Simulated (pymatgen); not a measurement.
# Cu₈O seen with X-rays and with neutrons

Cu₈O in the orthorhombic space group Cmmm, a = 6.176 Å, b = 6.319 Å and c = 5.437 Å (computed by DFT). The two patterns below are simulations from the same structure, for Cu Kα radiation (1.5418 Å) and neutrons of 1.622 Å (without magnetic scattering). The axis Q = 4π sin θ/λ doesn’t depend on the wavelength, so lines of the same planes stand at the same place.

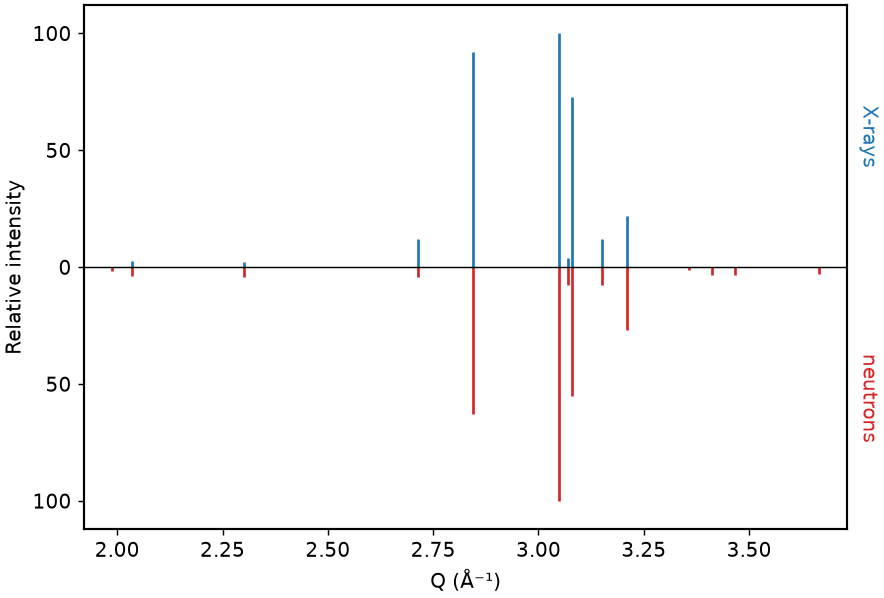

(022), at d = 2.061 Å, is the strongest line with both in the range shown. (220) goes from 92 % with X-rays to 63 % with neutrons. X-rays scatter from electrons, so Cu with 29 of them outweighs O with 8, and the atoms' scattering falls off towards high Q. Neutrons scatter from nuclei, without such a fall-off, and with scattering lengths that have nothing to do with the number of electrons: 7.7 fm for Cu and 5.8 fm for O. Both patterns are scaled to their strongest line in the range shown, and some weak lines are left out. The run says nothing on whether this crystal structure is the stable one.

What the underlying runs cost (pymatgen, Cu8O), all on 1 thread of Arm Neoverse V2, shared host:

| run | wall time |
| --- | --- |
| X-ray powder pattern | 1.3 s |
| neutron powder pattern | 1.3 s |
